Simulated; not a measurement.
Input

```
crystal:
  lattice:
    - [0.0, 3.0509343332, 3.30568735]
    - [3.0509343332, 0.0, 3.30568735]
    - [3.0509343332, 3.0509343332, 0.0]
  atoms:
    - { symbol: Sb, position: [0.5, 0.5, 0.5] }
    - { symbol: Pb, position: [0.0, 0.0, 0.0] }
basis:
  ecutwfc: 420
kpoints:
  mp_grid: { grid: [14, 14, 14] }
hamiltonian:
  xc: pbe
  pseudopotentials: { kind: paw }
scf:
  occupations: { method: gaussian, width: 0.15 }
output:
  forces: true
  stress: true
  eigenvalues: true
  write_density: true
  write_potential: true
  elf: true
  volumetric_format: npy
```

Run with:

```sh
dft run input.yaml --threads 1 --pin off --max-ram 2048MiB --backend cpu --events-out ev --progress --plain --runs-dir out
```

Below, planes, directions and counts refer to the conventional cell (a = 4.31 Å, b = 4.31 Å, c = 6.61 Å, α = 90.00°, β = 90.00°, γ = 90.00°).

Space group I4/mmm; a structure from a database of computed crystals, not necessarily the ambient phase; computed pressure about 3 GPa in this cell; computed without spin polarisation.

The calculation used an electronic-structure code, DFT PBE, scalar-relativistic, plane waves, PAW.

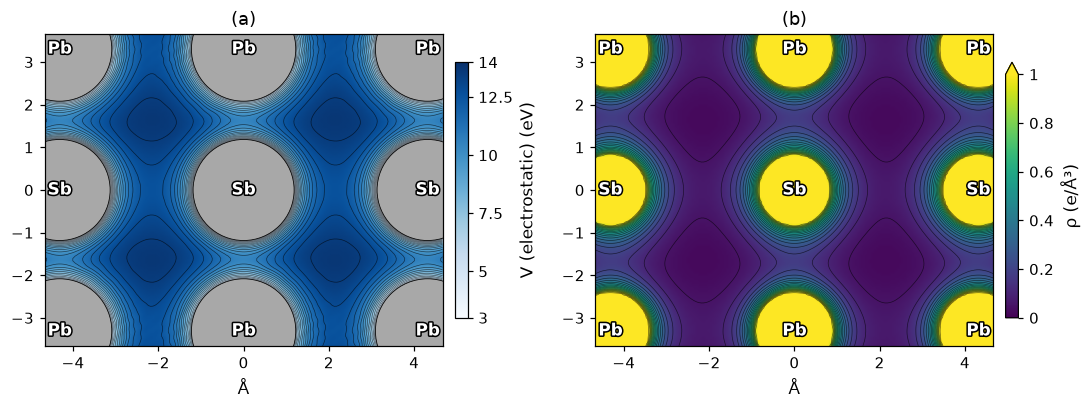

SbPb. (a) electrostatic potential (local pseudopotential plus Hartree) felt by an electron; (b) valence pseudo-density on the (100) plane of the conventional cell. Grey discs cover the atomic cores in the potential map.

The density is the valence pseudo-density of a PAW calculation; it isn't the true density close to the nuclei.

> Describe what can be read from this map.

Atoms in the plane: Sb and Pb.
Sb–Pb (3.31 Å): ρ is about 0.18 e/Å³ halfway.
Between the atoms the lowest density in this plane is 0.02 e/Å³.
Outside the cores the potential energy rises away from the atoms and is highest about 2.7 Å from the nearest atoms; its zero is arbitrary.

> Metal or insulator at this level of theory?

It is metallic or semimetallic at this level of theory: no gap opens.

Timing: the PBE single point behind this (2 atoms in its input) took 40 s of wall time on one thread of Arm Neoverse N1, with a peak memory of 0.49 GiB. The host was shared, and the program was a development build.
